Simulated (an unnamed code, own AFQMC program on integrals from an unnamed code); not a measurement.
# Ge2H4 (singlet): quantum Monte Carlo beside coupled cluster at twist about Ge1–Ge2 = 0.0°, 6-31G

How near does AFQMC come to the top of the ladder for Ge2H4 (singlet)?

Computed with the unnamed code, Gaussian basis, and an in-house AFQMC program on its integrals; all values are calculated. Level: 6-31G, frozen cores.

The runs, in order: PBE (unrestricted); r2SCAN (unrestricted); PBE0 (unrestricted); B3LYP (unrestricted); wB97M-V (unrestricted); B2PLYP (unrestricted); CCSD(T) on RHF; CCSDT(Q) on RHF; Phaseless AFQMC, CISD trial on RHF; Phaseless AFQMC, single-determinant trial on RHF; Free-projection AFQMC, CISD trial on RHF; Free-projection AFQMC, CISD trial on RHF; Phaseless AFQMC, first-order trial on RHF; UHF; CCSD(T) on UHF; CCSDT(Q) on UHF; Phaseless AFQMC, CISD trial on UHF; Phaseless AFQMC, single-determinant trial on UHF; Free-projection AFQMC, CISD trial on UHF; Free-projection AFQMC, CISD trial on UHF; Phaseless AFQMC, first-order trial on UHF.

7 further runs of the same task are left out: 7 that didn't finish.

**1. The geometry**

The geometry derives from a PBE0/def2-TZVP stationary point (not a proven minimum). One half is turned about the bond named; the halves are rigid. No spin-orbit coupling is included. The filled d shell of Ge may be among the frozen orbitals whatever the setting's name suggests; the logs give the count.

6 atoms, charge 0, spin multiplicity 1.

Atoms are counted from 1 here; the program's logs count them from 0.

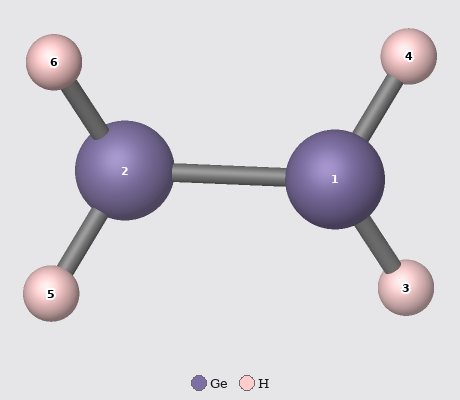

The structure; germanium purple, hydrogen pink; atoms are numbered from 1 in the order of the file.

**2. PBE (unrestricted)**

Input file in.yaml:

```yaml
crystal:
  periodic: [false, false, false]
  atoms:
    - {symbol: Ge, position_ang: [-0.048538, 0.000000, 1.132423]}
    - {symbol: Ge, position_ang: [0.048538, 0.000000, -1.132423]}
    - {symbol: H, position_ang: [0.475581, -1.257455, 1.849196]}
    - {symbol: H, position_ang: [0.475581, 1.257455, 1.849196]}
    - {symbol: H, position_ang: [-0.475581, -1.257455, -1.849196]}
    - {symbol: H, position_ang: [-0.475581, 1.257455, -1.849196]}
basis:
  gaussian: {orbitals: 6-31G}
magnetization: {spin_polarized: true, initial_magnetization: 0}
hamiltonian: {xc: {name: PBE}}
output: {orbitals: {seedname: orbitals}}
```

Run with:

```bash
$ dft run in.yaml --threads 1 --pin off --events-out ev --progress --plain --max-ram 1382MiB
```

Output, shortened:

```text
Functional definition: PBE
  name "PBE"
  cite "Perdew, Burke & Ernzerhof, Phys. Rev. Lett. 77, 3865 (1996) doi:10.1103/PhysRevLett.77.3865"
  parent pbe
[...]
836 factors; their error is unknown
[...]
mean field -113063.42048415 eV, -4155.0040656538 hartree, gradient 9.8e-6 eV, S^2 0.000000; 1 other end points of the search recorded, 0 dependent functions left out
reference -113063.42052500 eV, -4155.0040671546 hartree; 34, 34 occupied and 32, 32 virtual orbitals, 836 factors
Total energy: -113063.42052500 eV, -4155.0040671546 hartree
```

Run time: 1.9 s. Hardware: 1 thread of Intel Xeon Platinum 8488C (Sapphire Rapids), shared host.

From the report: ⟨S²⟩ of the determinant 0.000 (pure singlet: 0.00).

**3. r2SCAN (unrestricted)**

in.yaml, as its differences from that of step 2:

```diff
@@ -12,3 +12,2 @@
 magnetization: {spin_polarized: true, initial_magnetization: 0}
-hamiltonian: {xc: {name: PBE}}
-output: {orbitals: {seedname: orbitals}}
+hamiltonian: {xc: {name: r2SCAN}}
```

Launched as before.

Output, shortened:

```text
Functional definition: r2SCAN
  name "r2SCAN"
  cite "Furness, Kaplan, Ning, Perdew & Sun, J. Phys. Chem. Lett. 11, 8208 (2020) doi:10.1021/acs.jpclett.0c02405"
  cite "Furness, Kaplan, Ning, Perdew & Sun, J. Phys. Chem. Lett. 11, 9248 (2020) doi:10.1021/acs.jpclett.0c03077"
  parent r2scan
[...]
836 factors; their error is unknown
[...]
mean field -113079.79785589 eV, -4155.6059229640 hartree, gradient 6.7e-7 eV, S^2 0.000000; 1 other end points of the search recorded, 0 dependent functions left out
reference -113079.79787128 eV, -4155.6059235296 hartree; 34, 34 occupied and 32, 32 virtual orbitals, 836 factors
Total energy: -113079.79787128 eV, -4155.6059235296 hartree
```

Wall time 5.5 s (1 thread of Intel Xeon Platinum 8488C (Sapphire Rapids), shared host).

From the report: ⟨S²⟩ of the determinant 0.000 (pure singlet: 0.00).

**4. PBE0 (unrestricted)**

in.yaml, as its differences from that of step 3:

```diff
@@ -12,2 +12,3 @@
 magnetization: {spin_polarized: true, initial_magnetization: 0}
-hamiltonian: {xc: {name: r2SCAN}}
+hamiltonian: {xc: {name: PBE0}}
+output: {orbitals: {seedname: orbitals}}
```

The command is unchanged.

Output, shortened:

```text
Functional definition: PBE0
  name "PBE0"
  cite "Adamo & Barone, J. Chem. Phys. 110, 6158 (1999) doi:10.1063/1.478522"
  cite "Perdew, Burke & Ernzerhof, Phys. Rev. Lett. 77, 3865 (1996) doi:10.1103/PhysRevLett.77.3865"
  parent pbe
[...]
628 factors; integrals over basis functions are off by at most 4.0e-4 eV
[...]
mean field -113066.65534808 eV, -4155.1229447102 hartree, gradient 1.0e-5 eV, S^2 0.000000; 1 other end points of the search recorded, 0 dependent functions left out
reference -113066.65537850 eV, -4155.1229458284 hartree; 34, 34 occupied and 32, 32 virtual orbitals, 628 factors
Total energy: -113066.65537850 eV, -4155.1229458284 hartree
```

Run time: 3 s. Hardware: 1 thread of Intel Xeon Platinum 8488C (Sapphire Rapids), shared host.

From the report: ⟨S²⟩ of the determinant 0.000 (pure singlet: 0.00).

**5. B3LYP (unrestricted)**

in.yaml, as its differences from that of step 4:

```diff
@@ -12,3 +12,2 @@
 magnetization: {spin_polarized: true, initial_magnetization: 0}
-hamiltonian: {xc: {name: PBE0}}
-output: {orbitals: {seedname: orbitals}}
+hamiltonian: {xc: {name: B3LYP}}
```

Same command.

Output, shortened:

```text
Functional definition: B3LYP
  name "B3LYP"
  cite "Stephens, Devlin, Chabalowski & Frisch, J. Phys. Chem. 98, 11623 (1994) doi:10.1021/j100096a001"
  cite "Becke, Phys. Rev. A 38, 3098 (1988) doi:10.1103/PhysRevA.38.3098"
  cite "Lee, Yang & Parr, Phys. Rev. B 37, 785 (1988) doi:10.1103/PhysRevB.37.785"
  cite "Vosko, Wilk & Nusair, Can. J. Phys. 58, 1200 (1980) doi:10.1139/p80-159"
[...]
628 factors; integrals over basis functions are off by at most 4.0e-4 eV
[...]
mean field -113083.64183309 eV, -4155.7471865208 hartree, gradient 8.1e-6 eV, S^2 0.000000; 1 other end points of the search recorded, 0 dependent functions left out
reference -113083.64207295 eV, -4155.7471953355 hartree; 34, 34 occupied and 32, 32 virtual orbitals, 628 factors
Total energy: -113083.64207295 eV, -4155.7471953355 hartree
```

Run time: 3.9 s. Hardware: 1 thread of Intel Xeon Platinum 8488C (Sapphire Rapids), shared host.

From the report: ⟨S²⟩ of the determinant 0.000 (pure singlet: 0.00).

**6. wB97M-V (unrestricted)**

in.yaml, as its differences from that of step 5:

```diff
@@ -12,2 +12,3 @@
 magnetization: {spin_polarized: true, initial_magnetization: 0}
-hamiltonian: {xc: {name: B3LYP}}
+hamiltonian: {xc: {name: wB97M-V}}
+output: {orbitals: {seedname: orbitals}}
```

Launched as before.

Output, shortened:

```text
Functional definition: wB97M-V
  name "wB97M-V"
  cite "Mardirossian & Head-Gordon, J. Chem. Phys. 144, 214110 (2016) doi:10.1063/1.4952647"
  cite "Becke, J. Chem. Phys. 107, 8554 (1997) doi:10.1063/1.475007"
  cite "Vydrov & Van Voorhis, J. Chem. Phys. 133, 244103 (2010) doi:10.1063/1.3521275"
  # Of w^i u^j: cxij and so on, Table III.
[...]
  gx(w, u) = 1 - cx + cx01*u + cx10*w
[...]
628 factors; integrals over basis functions are off by at most 4.0e-4 eV
176 factors; integrals over basis functions are off by at most 1.0e-5 eV
[...]
mean field -113074.10571817 eV, -4155.3967407610 hartree, gradient 3.1e-6 eV, S^2 0.000000; 1 other end points of the search recorded, 0 dependent functions left out
reference -113074.10576574 eV, -4155.3967425092 hartree; 34, 34 occupied and 32, 32 virtual orbitals, 628 factors
Total energy: -113074.10576574 eV, -4155.3967425092 hartree
```

Wall time 26 s (1 thread of Intel Xeon Platinum 8488C (Sapphire Rapids), shared host); peak memory 0.38 GiB.

From the report: ⟨S²⟩ of the determinant 0.000 (pure singlet: 0.00).

**7. B2PLYP (unrestricted)**

in.yaml, as its differences from that of step 6:

```diff
@@ -12,3 +12,3 @@
 magnetization: {spin_polarized: true, initial_magnetization: 0}
-hamiltonian: {xc: {name: wB97M-V}}
-output: {orbitals: {seedname: orbitals}}
+hamiltonian: {xc: {name: B2PLYP}}
+correlation: {electrons: outside_noble_gas}
```

Same command.

Output, shortened:

```text
Functional definition: B2PLYP
  name "B2PLYP"
  cite "Grimme, J. Chem. Phys. 124, 034108 (2006) doi:10.1063/1.2148954"
  cite "Becke, Phys. Rev. A 38, 3098 (1988) doi:10.1103/PhysRevA.38.3098"
  cite "Lee, Yang & Parr, Phys. Rev. B 37, 785 (1988) doi:10.1103/PhysRevB.37.785"
[...]
628 factors; integrals over basis functions are off by at most 4.0e-4 eV
[...]
mean field -113056.31451868 eV, -4154.7429262391 hartree, gradient 4.7e-6 eV, S^2 0.143882; 4 other end points of the search recorded, 0 dependent functions left out
28 core orbitals not correlated: weight in the atoms' cores, before any rotation towards them, 0.998 or more for the frozen orbitals, at most 0.002 for the correlated occupied ones
reference -113056.31467028 eV, -4154.7429318102 hartree; 6, 6 occupied and 32, 32 virtual orbitals, 628 factors
second order -3.88275748 eV of doubles, -0.00000000 eV of singles
Total energy: -113057.36301480 eV, -4154.7814577608 hartree
```

It took 10 s on 1 thread of Intel Xeon Platinum 8488C (Sapphire Rapids), shared host.

From the report: ⟨S²⟩ of the determinant 0.144 (pure singlet: 0.00).

**8. CCSD(T) on RHF**

in.yaml, as its differences from that of step 7:

```diff
@@ -11,4 +11,3 @@
   gaussian: {orbitals: 6-31G}
-magnetization: {spin_polarized: true, initial_magnetization: 0}
-hamiltonian: {xc: {name: B2PLYP}}
-correlation: {electrons: outside_noble_gas}
+magnetization: {spin_polarized: false}
+correlation: {method: ccsd_t, electrons: outside_noble_gas, hamiltonian_folder: ham}
```

Same command.

Output, shortened:

```text
Functional definition: HF
  name "HF"
  cite "Fock, Z. Phys. 61, 126 (1930) doi:10.1007/BF01340294"
  parent pbe
[...]
628 factors; integrals over basis functions are off by at most 4.0e-4 eV
[...]
mean field -112989.97729600 eV, -4152.3050782705 hartree, gradient 3.0e-6 eV, S^2 0.000000; 0 other end points of the search recorded, 0 dependent functions left out; unrestricted orbitals would lower it
[...]
reference -112989.97729600 eV, -4152.3050782705 hartree; 6, 6 occupied and 32, 32 virtual orbitals, 628 factors
second order -3.09922204 eV of doubles, -0.00000000 eV of singles
cycle   1  -3.72017226 eV  change   -6.2e-1 eV  update   8.6e-2
[...]
cycle  10  -4.10052032 eV  change   -1.9e-6 eV  update   2.7e-6
perturbative correction -0.10999824 eV, -0.0040423607 hartree
Total energy: -112994.18781455 eV, -4152.4598119735 hartree
```

It took 1.6 s on 1 thread of Intel Xeon Platinum 8488C (Sapphire Rapids), shared host.

From the report: correlation -4.2105 eV; T1 0.018; largest double amplitude 0.23.

This run also writes the integrals to the folder ham.

**9. CCSDT(Q) on RHF**

in.yaml, as its differences from that of step 8:

```diff
@@ -12,2 +12,2 @@
 magnetization: {spin_polarized: false}
-correlation: {method: ccsd_t, electrons: outside_noble_gas, hamiltonian_folder: ham}
+correlation: {method: ccsdt_q, electrons: outside_noble_gas}
```

The command is unchanged.

Output, shortened:

```text
Functional definition: HF
  name "HF"
  cite "Fock, Z. Phys. 61, 126 (1930) doi:10.1007/BF01340294"
  parent pbe
[...]
1139 factors; integrals over basis functions are off by at most 9.4e-8 eV
[...]
mean field -112989.97810857 eV, -4152.3051081321 hartree, gradient 1.9e-6 eV, S^2 0.000000; 0 other end points of the search recorded, 0 dependent functions left out; unrestricted orbitals would lower it
[...]
reference -112989.97810857 eV, -4152.3051081321 hartree; 6, 6 occupied and 32, 32 virtual orbitals, 1139 factors
second order -3.09938730 eV of doubles, -0.00000000 eV of singles
cycle   1  -3.72025970 eV  change   -6.2e-1 eV  update   9.1e-2
[...]
cycle  12  -4.23342124 eV  change   -2.6e-7 eV  update   1.3e-6
perturbative correction -0.00834086 eV, -0.0003065208 hartree
Total energy: -112994.21987067 eV, -4152.4609900139 hartree
```

Run time: 6 s. Hardware: 1 thread of Intel Xeon Platinum 8488C (Sapphire Rapids), shared host; peak memory 0.25 GiB.

From the report: correlation -4.2418 eV; T1 0.018; largest double amplitude 0.25.

**10. Phaseless AFQMC, CISD trial on RHF**

It reads the integrals that the CCSD(T) run on this determinant wrote.

Run with:

```bash
$ afqmc ham --method phaseless --trial cisd --walkers 60 --populations 1 --least-time 40 --time-step 0.005 --steps-per-block 50 --equilibration-blocks 28 --max-blocks 300 --target-error 0.00042 --factor-cut 1e-05 --seed 9296 --release-times 0.24,0.51,0.99,1.62,2.4 --release-step 0.03 --release-every 4 --taylor-order 6
```

Output:

```text
orbitals 38  electrons 6 6  factors 340 of 628
reference energy -4152.30507827 Eh
CCSD correlation -0.15069128 Eh in 10 cycles, weight of the determinant in the CISD state 0.8528
energy of the start -4152.455770 Eh
 block  time / (1/Eh)  mean weight  energy / Eh
     1     0.250  0.9998  -4152.453642
     2     0.500  1.0009  -4152.453403
     3     0.750  0.9984  -4152.453846
     4     1.000  1.0003  -4152.454342
     5     1.250  1.0017  -4152.456305
     6     1.500  1.0007  -4152.457759
     7     1.750  0.9992  -4152.460866
     8     2.000  1.0003  -4152.457145
     9     2.250  0.9992  -4152.456880
    10     2.500  1.0009  -4152.457712
    13     3.250  1.0006  -4152.458122
    19     4.750  1.0014  -4152.459488
    25     6.250  0.9993  -4152.456511
    31     7.750  1.0005  -4152.457635
    37     9.250  0.9993  -4152.456599
    43    10.750  0.9994  -4152.460782
    49    12.250  0.9987  -4152.463940
    55    13.750  1.0012  -4152.459924
    61    15.250  1.0009  -4152.465371
    67    16.750  0.9997  -4152.465242
    73    18.250  1.0010  -4152.460055
    79    19.750  1.0005  -4152.471241
    85    21.250  1.0002  -4152.463432
    91    22.750  1.0004  -4152.459762
    97    24.250  1.0004  -4152.459059
   103    25.750  0.9994  -4152.460208
   109    27.250  0.9992  -4152.459899
   115    28.750  0.9998  -4152.461182
   121    30.250  1.0012  -4152.458049
   127    31.750  0.9986  -4152.460170
   133    33.250  0.9993  -4152.470845
   139    34.750  1.0000  -4152.459958
   145    36.250  1.0003  -4152.458829
   151    37.750  0.9989  -4152.461020
   157    39.250  1.0017  -4152.460672
   163    40.750  0.9996  -4152.462151
   169    42.250  0.9999  -4152.458676
   175    43.750  1.0003  -4152.458880
   181    45.250  0.9992  -4152.461704
   187    46.750  0.9999  -4152.458717
   193    48.250  0.9989  -4152.461022
   199    49.750  0.9997  -4152.459054
   205    51.250  1.0016  -4152.460603
   211    52.750  0.9995  -4152.457566
   217    54.250  1.0005  -4152.462188
   223    55.750  1.0008  -4152.457903
   229    57.250  0.9998  -4152.460231
   235    58.750  1.0007  -4152.457745
   241    60.250  0.9997  -4152.458690
   247    61.750  0.9990  -4152.460672
   253    63.250  1.0003  -4152.460671
   259    64.750  1.0015  -4152.468882
   265    66.250  0.9996  -4152.461421
blocks merged  error / Eh  count
     1  0.000218  240
     2  0.000279  120
     4  0.000342  60
     8  0.000381  30
    16  0.000508  15
released: time / (1/Eh)  energy / Eh  error  mean overlap
  0.24  -4152.460985  0.000463  1.0059
  0.51  -4152.461135  0.000313  1.0039
  0.99  -4152.461523  0.000315  1.0045
  1.62  -4152.461266  0.000364  0.9941
  2.40  -4152.461280  0.000358  0.9988
energy -4152.461080 +/- 0.000381 Eh
```

Energy -112994.2223 ± 0.0104 eV. Caveats: constraint bias not in the error. The error still grows with block length (0.0093 to 0.0138 eV), so the bar may be too small.

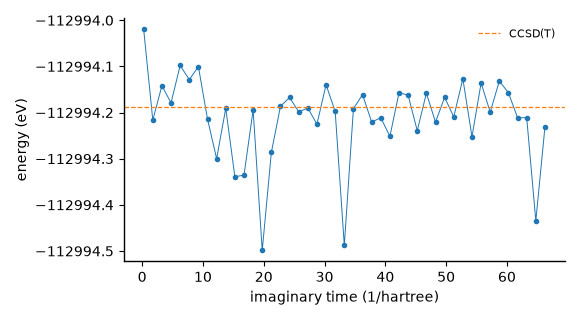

Block energies along the walk.

(Part 1 of 3 ends here.)
